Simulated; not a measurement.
## Si₂H₆S₂: geometry relaxation

System: Si₂H₆S₂.
Method: RKS PBE0-D4/def2-SVP.

The input holds or restrains some coordinates. Figures and captions count atoms from 1; the log counts them from 0 in places.

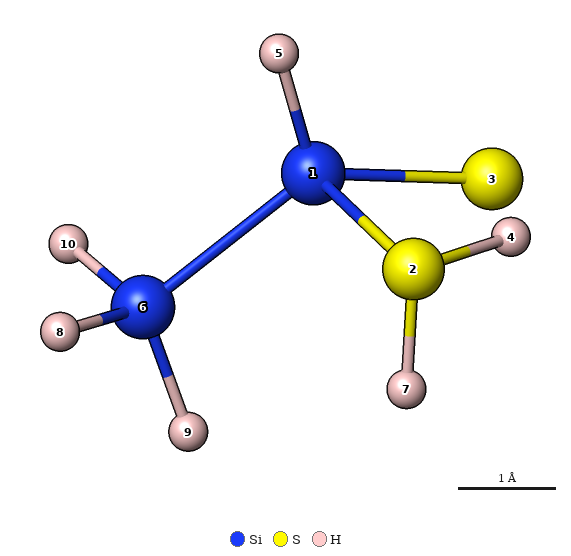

**Figure 1.** The input geometry (ball-and-stick view, seen at a tilt; atoms are numbered from 1 in the order of the input). Bond lengths as drawn: H–S 1.33 to 1.59 Å, H–Si 1.46 to 1.47 Å, Si–Si 2.32 Å and S–Si 2.06 to 2.44 Å.

**Input file**
```yaml
crystal:
  periodic: [false, false, false]
  atoms:
    - {symbol: Si, position_ang: [-0.558700, -0.374500, -0.698200]}
    - {symbol: S, position_ang: [1.183100, 1.104000, -1.551000]}
    - {symbol: S, position_ang: [0.497500, -1.939300, -1.533800]}
    - {symbol: H, position_ang: [1.362400, -0.426000, -1.959500]}
    - {symbol: H, position_ang: [-1.618500, 0.207600, -1.521500]}
    - {symbol: Si, position_ang: [-0.693700, 0.063400, 1.576400]}
    - {symbol: H, position_ang: [2.018000, 0.915000, -0.537000]}
    - {symbol: H, position_ang: [-0.842500, 1.497100, 1.844800]}
    - {symbol: H, position_ang: [0.508600, -0.391900, 2.280600]}
    - {symbol: H, position_ang: [-1.856200, -0.655600, 2.099100]}
basis:
  gaussian: {orbitals: def2-SVP}
hamiltonian: {xc: pbe0, dispersion: d4}
relax: {f_tol: 0.04, max_steps: 150, escape_saddle: false, constraints: [{distance: [1, 3]}, {distance: [0, 1]}, {distance: [2, 3]}]}
```

Machine: 4 threads of Arm Neoverse V2, 23 GiB of memory available, shared host.

Launched with:
```bash
dft run in.yaml --threads 4 --pin off --events-out ev --progress --plain --max-ram 9574MiB
```

**Output**
```
Functional definition: PBE0
  name "PBE0"
  cite "Adamo & Barone, J. Chem. Phys. 110, 6158 (1999) doi:10.1063/1.478522"
  cite "Perdew, Burke & Ernzerhof, Phys. Rev. Lett. 77, 3865 (1996) doi:10.1103/PhysRevLett.77.3865"
  parent pbe
  parameter a = 0.25
  parameter kappa = 0.804
  parameter beta = 0.06672455060314922
  exchange = (1 - a)*pbe_x(kappa = kappa, mu = beta*pi^2/3) + a*exact_x
  correlation = pbe_c(beta = beta)
1025 factors; integrals over basis functions are off by at most 6.2e-4 eV
mean field evaluation 1: about -37496.5004 eV, gradient 1.8e1 eV
mean field evaluation 2: about -37495.8553 eV, gradient 2.3e1 eV
mean field evaluation 4: about -37497.5148 eV, gradient 7.8e-1 eV
mean field evaluation 8: about -37497.5157 eV, gradient 1.6e-2 eV
mean field -37497.51574594 eV, -1378.0082869344 hartree, gradient 1.7e-5 eV, S^2 0.000000; 0 other end points of the search recorded, 0 dependent functions left out
the calculation of the forces begins
reference -37497.51577178 eV, -1378.0082878838 hartree; 33, 33 occupied and 69, 69 virtual orbitals, 1025 factors
relax step   1: F+E_penalty+E_count = -37497.77960139 eV  Δ(F+E_penalty+E_count) = +0.000e0 eV  max|allowed force component| = 8.348e-1 eV/Å  Δτ_max = 0.0000 Å  (25 SCF iters, accepted)
  distance S 1 - H 3 held at 1.593713 Å   reaction = -4.2842e-1 eV/Å
  distance Si 0 - S 1 held at 2.438667 Å   reaction = +9.5920e-1 eV/Å
  distance S 2 - H 3 held at 1.794255 Å   reaction = +1.8283e-1 eV/Å
these checks for a lower state are left out or cut short: starts, cluster_reference, orbital_swaps, neighbouring_geometries, increment
1025 factors; integrals over basis functions are off by at most 6.8e-4 eV
mean field evaluation 16: about -37497.2500 eV, gradient 1.1e1 eV
mean field -37497.57690110 eV, -1378.0105343448 hartree, gradient 1.3e-5 eV, S^2 0.000000; 0 other end points of the search recorded, 0 dependent functions left out
[... from here on the field's lines of each further geometry are left out, up to the last ...]
relax step   2: F+E_penalty+E_count = -37497.83916070 eV  Δ(F+E_penalty+E_count) = -5.956e-2 eV  max|allowed force component| = 6.049e-1 eV/Å  Δτ_max = 0.2081 Å  (28 SCF iters, accepted)
relax step   3: F+E_penalty+E_count = -37497.91327687 eV  Δ(F+E_penalty+E_count) = -7.412e-2 eV  max|allowed force component| = 1.983e-1 eV/Å  Δτ_max = 0.1018 Å  (27 SCF iters, accepted)
relax step   4: F+E_penalty+E_count = -37497.92509288 eV  Δ(F+E_penalty+E_count) = -1.182e-2 eV  max|allowed force component| = 9.196e-2 eV/Å  Δτ_max = 0.0494 Å  (24 SCF iters, accepted)
relax step   5: F+E_penalty+E_count = -37497.92921509 eV  Δ(F+E_penalty+E_count) = -4.122e-3 eV  max|allowed force component| = 2.819e-2 eV/Å  Δτ_max = 0.0766 Å  (24 SCF iters, accepted)
relax step   6: F+E_penalty+E_count = -37497.92786448 eV  Δ(F+E_penalty+E_count) = +1.351e-3 eV  max|allowed force component| = 2.106e-1 eV/Å  Δτ_max = 0.1953 Å  (27 SCF iters, rejected (line search))
relax step   7: F+E_penalty+E_count = -37497.93193951 eV  Δ(F+E_penalty+E_count) = -2.724e-3 eV  max|allowed force component| = 6.500e-2 eV/Å  Δτ_max = 0.0947 Å  (24 SCF iters, accepted)
relax step   8: F+E_penalty+E_count = -37497.93232032 eV  Δ(F+E_penalty+E_count) = -3.808e-4 eV  max|allowed force component| = 7.784e-2 eV/Å  Δτ_max = 0.0649 Å  (24 SCF iters, accepted)
relax step   9: F+E_penalty+E_count = -37497.93295431 eV  Δ(F+E_penalty+E_count) = -6.340e-4 eV  max|allowed force component| = 4.964e-2 eV/Å  Δτ_max = 0.0085 Å  (23 SCF iters, accepted)
relax step  10: F+E_penalty+E_count = -37497.93297424 eV  Δ(F+E_penalty+E_count) = -1.993e-5 eV  max|allowed force component| = 9.144e-2 eV/Å  Δτ_max = 0.0299 Å  (24 SCF iters, accepted)
the calculation of the forces begins
reference -37497.66891005 eV, -1378.0139156114 hartree; 33, 33 occupied and 69, 69 virtual orbitals, 1025 factors
relax step  11: F+E_penalty+E_count = -37497.93341655 eV  Δ(F+E_penalty+E_count) = -4.423e-4 eV  max|allowed force component| = 3.420e-2 eV/Å  Δτ_max = 0.0183 Å  (24 SCF iters, accepted)
  distance S 1 - H 3 held at 1.593713 Å   reaction = -3.4836e-1 eV/Å
  distance Si 0 - S 1 held at 2.438667 Å   reaction = +6.9746e-1 eV/Å
  distance S 2 - H 3 held at 1.794255 Å   reaction = +3.4655e-1 eV/Å
```

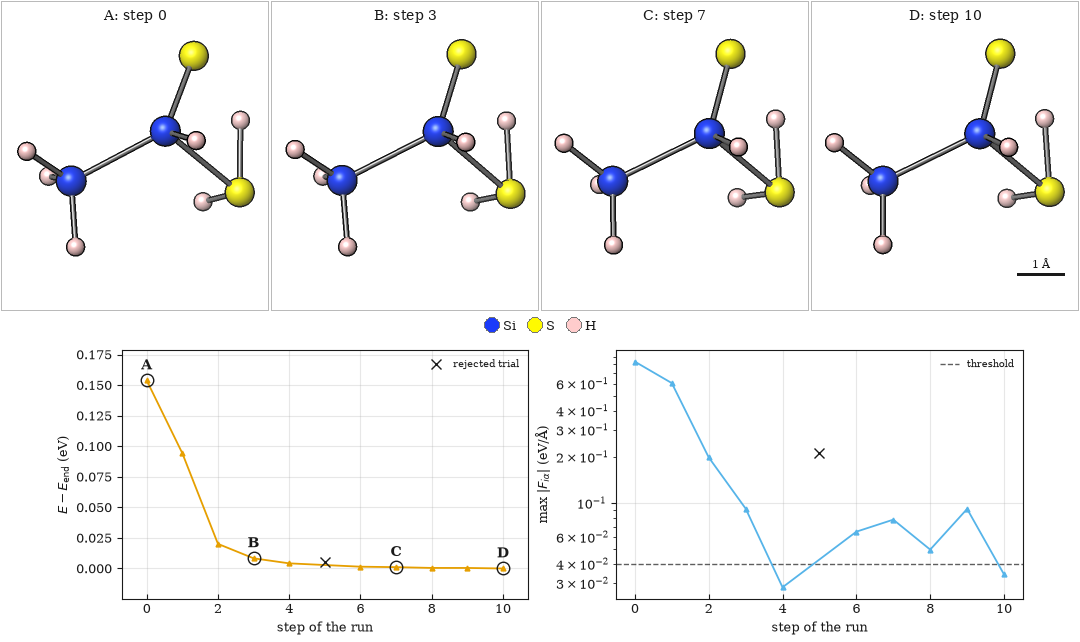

**Figure 2.** Frames of the restrained relaxation (ball-and-stick view, seen at a tilt) above the curves, on which the letters mark them (the first geometry is step 0 here and step 1 in the log).

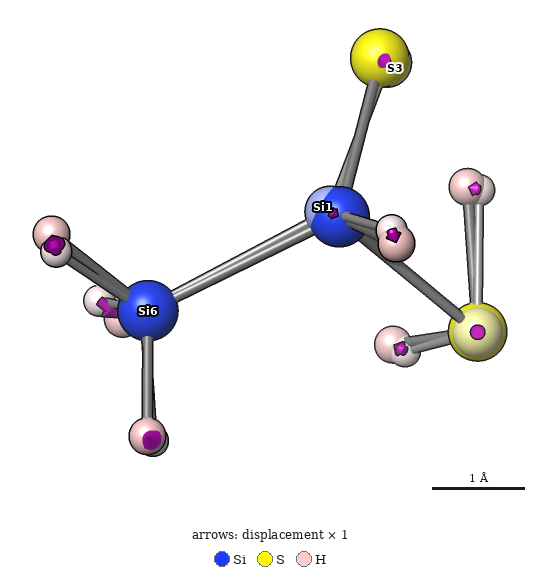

**Figure 3.** Start (faint) and end (solid) with the displacements as pink arrows, at true length (ball-and-stick view, seen at a tilt). The two geometries are laid on each other by the best rigid fit. After 10 geometry steps the energy has fallen by 0.154 eV. Largest force component: 0.83 eV/Å at the start, 0.034 eV/Å at the end. The line search rejected the trial step at point 5 (counted from 0) and went back. The atom that moves furthest after the best rigid fit is H9 (0.33 Å). By element the largest moves are H 0.33 Å, S 0.15 Å, Si 0.11 Å. Among the contacts that change: Si1–H5 1.463 → 1.496 Å, Si6–H10 1.463 → 1.495 Å, Si6–H8 1.466 → 1.496 Å, Si1–Si6 2.320 → 2.346 Å. Among the angles that change: Si1–S2–H4 65.7° → 59.6°, S2–Si1–H5 94.6° → 99.4°, S3–Si1–H5 116.4° → 120.7°. (Atoms are counted from 1 in the order of the input.)

```
1025 factors; integrals over basis functions are off by at most 5.5e-4 eV
mean field -37497.66888408 eV, -1378.0139146571 hartree, gradient 4.7e-5 eV, S^2 0.000000; 1 other end points of the search recorded, 0 dependent functions left out
the calculation of the forces begins
reference -37497.66891005 eV, -1378.0139156114 hartree; 33, 33 occupied and 69, 69 virtual orbitals, 1025 factors
Total energy: -37497.93344252 eV, -1378.0236370003 hartree
Atom 0 at    -0.549512    -0.292916    -0.775269 Å, force     0.552309     0.384558    -0.195020 eV/Å
Atom 1 at     1.331477     1.068318    -1.520934 Å, force    -0.540398    -0.043180     0.253517 eV/Å
Atom 2 at     0.362682    -1.987883    -1.498432 Å, force     0.173317     0.295318    -0.070733 eV/Å
Atom 3 at     1.277416    -0.487631    -1.861550 Å, force    -0.184102    -0.630525    -0.010991 eV/Å
Atom 4 at    -1.649686     0.369652    -1.542054 Å, force     0.001723     0.004165    -0.002823 eV/Å
Atom 5 at    -0.696401     0.082264     1.535549 Å, force    -0.007186    -0.000394     0.007964 eV/Å
Atom 6 at     2.064057     0.795120    -0.418417 Å, force     0.004089    -0.009076     0.029789 eV/Å
Atom 7 at    -1.135831     1.482026     1.826259 Å, force     0.001891    -0.009438    -0.001578 eV/Å
Atom 8 at     0.662116    -0.146851     2.117021 Å, force    -0.009222     0.001268    -0.009799 eV/Å
Atom 9 at    -1.666317    -0.882297     2.137727 Å, force     0.007581     0.007305    -0.000326 eV/Å
Dipole moment:     0.026723     0.497252     0.321881 e Å
```

**Trajectory as extended XYZ (Å, eV, eV/Å), 11 frames, from step=1 to step=11**
```
10
Properties=species:S:1:pos:R:3:forces:R:3 step=1 energy=-37497.77960
Si   -0.5587   -0.3745   -0.6982    1.5199   0.2472  -0.7820
S     1.1831    1.1040   -1.5510   -0.6623   0.2468  -0.2586
S     0.4975   -1.9393   -1.5338    0.1604  -0.1561   0.0799
H     1.3624   -0.4260   -1.9595   -0.5950  -0.4790   0.1928
H    -1.6185    0.2076   -1.5215   -0.6510   0.2563  -0.0896
Si   -0.6937    0.0634    1.5764   -0.0381  -0.0597  -0.0903
H     2.0180    0.9150   -0.5370    0.4096  -0.0853   0.5919
H    -0.8425    1.4971    1.8448   -0.1369   0.5596  -0.0106
H     0.5086   -0.3919    2.2806    0.4881  -0.2464   0.1075
H    -1.8562   -0.6556    2.0991   -0.4948  -0.2834   0.2591
10
Properties=species:S:1:pos:R:3:forces:R:3 step=2 energy=-37497.83916
Si   -0.4566   -0.3579   -0.7674   -0.0626   0.1596  -0.0142
S     1.2723    1.1698   -1.5576   -0.7313  -0.1836   0.4392
S     0.5255   -2.0231   -1.5006   -0.0803   0.8775   0.0403
H     1.1836   -0.3927   -1.8585    0.3883  -0.8380  -0.2477
H    -1.6720    0.2052   -1.4451    0.1721  -0.0324  -0.1745
Si   -0.6903    0.0555    1.5341    0.2389  -0.0140  -0.1426
H     1.9895    0.9057   -0.4413    0.1033   0.0059  -0.0691
H    -0.8490    1.5194    1.7532   -0.0113   0.1197   0.0407
H     0.5621   -0.4278    2.1765    0.0796   0.0072   0.1379
H    -1.8649   -0.6544    2.1065   -0.0968  -0.1020  -0.0101
10
Properties=species:S:1:pos:R:3:forces:R:3 step=3 energy=-37497.91328
Si   -0.5182   -0.3622   -0.7539    0.4857   0.3780  -0.0647
S     1.2275    1.1517   -1.5336   -0.3844  -0.1290   0.3369
S     0.4967   -1.9907   -1.4902    0.1182   0.3795  -0.0811
H     1.2445   -0.4053   -1.8732   -0.0211  -0.6701  -0.0936
H    -1.6812    0.2051   -1.5076    0.0467   0.0359   0.0024
Si   -0.6844    0.0531    1.5513   -0.0278   0.0012  -0.0874
H     2.0744    0.9230   -0.4947   -0.1983  -0.0025  -0.0843
H    -0.8566    1.5175    1.7785   -0.0235   0.0596   0.0311
H     0.5608   -0.4168    2.2235    0.0481  -0.0114  -0.0099
H    -1.8636   -0.6756    2.0999   -0.0436  -0.0412   0.0507
10
Properties=species:S:1:pos:R:3:forces:R:3 step=4 energy=-37497.92509
Si   -0.5173   -0.3552   -0.7483    0.4135   0.4809  -0.3199
S     1.2439    1.1309   -1.5463   -0.4945  -0.1064   0.3065
S     0.4804   -1.9866   -1.5000    0.1519   0.2897  -0.0566
H     1.2726   -0.4248   -1.8908   -0.1200  -0.6275  -0.0242
H    -1.6611    0.2466   -1.5120    0.0500  -0.0381   0.0595
Si   -0.6918    0.0567    1.5529   -0.0128   0.0120   0.0357
H     2.0377    0.8998   -0.4761   -0.0015  -0.0066   0.0110
H    -0.9048    1.5178    1.7891   -0.0116  -0.0016   0.0060
H     0.5807   -0.3765    2.2042    0.0073   0.0055  -0.0093
H    -1.8403   -0.7089    2.1272    0.0177  -0.0080  -0.0086
10
Properties=species:S:1:pos:R:3:forces:R:3 step=5 energy=-37497.92921
Si   -0.5268   -0.3363   -0.7544    0.4859   0.4427  -0.2485
S     1.2709    1.1140   -1.5368   -0.5136  -0.0763   0.2877
S     0.4506   -1.9840   -1.4977    0.1550   0.2739  -0.0750
H     1.2749   -0.4397   -1.8916   -0.1449  -0.6273   0.0009
H    -1.6590    0.2801   -1.5158    0.0104  -0.0077   0.0111
Si   -0.6965    0.0652    1.5501    0.0126   0.0010  -0.0149
H     2.0492    0.8609   -0.4604   -0.0011  -0.0095   0.0136
H    -0.9758    1.5125    1.7967   -0.0138   0.0085   0.0141
H     0.6065   -0.3104    2.1755    0.0123   0.0058   0.0062
H    -1.7940   -0.7625    2.1342   -0.0028  -0.0109   0.0048
10
Properties=species:S:1:pos:R:3:forces:R:3 step=6 energy=-37497.92786 accepted=F
Si   -0.5460   -0.2907   -0.7721    0.5891   0.3526  -0.1621
S     1.3350    1.0711   -1.5166   -0.5090  -0.0533   0.3365
S     0.3732   -1.9826   -1.4967    0.1438   0.3033  -0.0805
H     1.2686   -0.4775   -1.8870   -0.1721  -0.6332   0.0226
H    -1.6407    0.3721   -1.5416   -0.0317   0.0196  -0.0278
Si   -0.7024    0.0849    1.5411   -0.0245  -0.0145   0.1468
H     2.0677    0.7613   -0.4196   -0.0290   0.0138  -0.0556
H    -1.1568    1.4943    1.8230    0.0698  -0.2106  -0.0188
H     0.6728   -0.1362    2.1168   -0.2073   0.0422  -0.0636
H    -1.6714   -0.8969    2.1525    0.1709   0.1800  -0.0975
10
Properties=species:S:1:pos:R:3:forces:R:3 step=7 energy=-37497.93194
Si   -0.5359   -0.3136   -0.7656    0.5296   0.4084  -0.2171
S     1.3039    1.0931   -1.5295   -0.5179  -0.0677   0.3096
S     0.4128   -1.9835   -1.4993    0.1540   0.2859  -0.0743
H     1.2754   -0.4592   -1.8893   -0.1636  -0.6307   0.0094
H    -1.6546    0.3216   -1.5287    0.0002   0.0061  -0.0037
Si   -0.6976    0.0762    1.5424   -0.0078   0.0056   0.0650
H     2.0555    0.8118   -0.4397   -0.0084   0.0045  -0.0152
H    -1.0628    1.5025    1.8185    0.0071  -0.0472  -0.0195
H     0.6365   -0.2240    2.1510   -0.0328   0.0102  -0.0263
H    -1.7331   -0.8250    2.1401    0.0396   0.0248  -0.0279
10
Properties=species:S:1:pos:R:3:forces:R:3 step=8 energy=-37497.93232
Si   -0.5439   -0.3016   -0.7670    0.5737   0.3919  -0.1989
S     1.3193    1.0794   -1.5211   -0.4915  -0.0695   0.3360
S     0.3858   -1.9847   -1.4965    0.1482   0.2901  -0.0743
H     1.2704   -0.4721   -1.8825   -0.1744  -0.6245   0.0057
H    -1.6408    0.3593   -1.5368   -0.0316   0.0013  -0.0149
Si   -0.7002    0.0802    1.5432   -0.0118  -0.0052   0.0274
H     2.0642    0.7839   -0.4289   -0.0266   0.0146  -0.0416
H    -1.1217    1.4928    1.8173    0.0222  -0.0778   0.0015
H     0.6578   -0.1677    2.1265   -0.0720   0.0182  -0.0158
H    -1.6909   -0.8697    2.1457    0.0638   0.0611  -0.0252
10
Properties=species:S:1:pos:R:3:forces:R:3 step=9 energy=-37497.93295
Si   -0.5435   -0.2987   -0.7697    0.5445   0.3909  -0.2099
S     1.3238    1.0779   -1.5217   -0.5090  -0.0622   0.3169
S     0.3827   -1.9834   -1.4990    0.1634   0.2842  -0.0738
H     1.2750   -0.4742   -1.8803   -0.1830  -0.6288   0.0029
H    -1.6482    0.3551   -1.5367   -0.0042   0.0081  -0.0083
Si   -0.7006    0.0814    1.5398   -0.0016  -0.0050   0.0496
H     2.0654    0.7845   -0.4276   -0.0210   0.0114  -0.0237
H    -1.1224    1.4904    1.8237    0.0134  -0.0474  -0.0104
H     0.6552   -0.1653    2.1257   -0.0438   0.0118  -0.0156
H    -1.6874   -0.8680    2.1457    0.0414   0.0370  -0.0278
10
Properties=species:S:1:pos:R:3:forces:R:3 step=10 energy=-37497.93297
Si   -0.5468   -0.2937   -0.7732    0.5459   0.3849  -0.2340
S     1.3324    1.0645   -1.5286   -0.5969  -0.0106   0.2040
S     0.3630   -1.9894   -1.4983    0.1746   0.2888  -0.0663
H     1.2806   -0.4921   -1.8665   -0.1815  -0.6278   0.0184
H    -1.6430    0.3712   -1.5429   -0.0142   0.0010   0.0027
Si   -0.6977    0.0804    1.5377    0.0047   0.0113   0.0124
H     2.0543    0.8106   -0.4182    0.0673  -0.0398   0.0818
H    -1.1302    1.4822    1.8298    0.0037  -0.0107  -0.0053
H     0.6597   -0.1558    2.1189   -0.0086   0.0025  -0.0065
H    -1.6723   -0.8781    2.1413    0.0050   0.0003  -0.0072
10
Properties=species:S:1:pos:R:3:forces:R:3 step=11 energy=-37497.93342
Si   -0.5495   -0.2929   -0.7753    0.5523   0.3846  -0.1950
S     1.3315    1.0683   -1.5209   -0.5404  -0.0432   0.2535
S     0.3627   -1.9879   -1.4984    0.1733   0.2953  -0.0707
H     1.2774   -0.4876   -1.8616   -0.1841  -0.6305  -0.0110
H    -1.6497    0.3697   -1.5421    0.0017   0.0042  -0.0028
Si   -0.6964    0.0823    1.5355   -0.0072  -0.0004   0.0080
H     2.0641    0.7951   -0.4184    0.0041  -0.0091   0.0298
H    -1.1358    1.4820    1.8263    0.0019  -0.0094  -0.0016
H     0.6621   -0.1469    2.1170   -0.0092   0.0013  -0.0098
H    -1.6663   -0.8823    2.1377    0.0076   0.0073  -0.0003
```

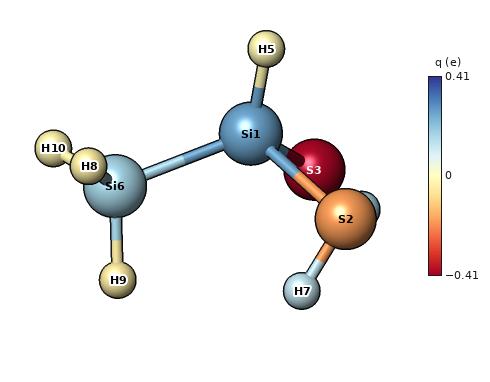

**Figure 4.** Mulliken charges, as the colour of each atom (ball-and-stick view, seen at a tilt; atoms are numbered from 1 in the order of the input). By element: Si +0.17 to +0.26, S −0.40 to −0.19 and H −0.05 to +0.16 e.

**Results in brief**

| quantity | value |
| --- | --- |
| outcome | converged under the restraints of the input |
| total energy | −37497.9334 eV |
| mean-field energy | −37497.6689 eV |
| dispersion energy | −0.2645 eV |
| SCF solution under orbital rotations | stable |
| largest force (length of the vector) at the end, held atoms and coordinates included | 0.701 eV/Å |
| dipole moment | 2.85 D |
| wall time | 13 s (CPU time 46 s) |
| peak memory | 0.24 GiB |
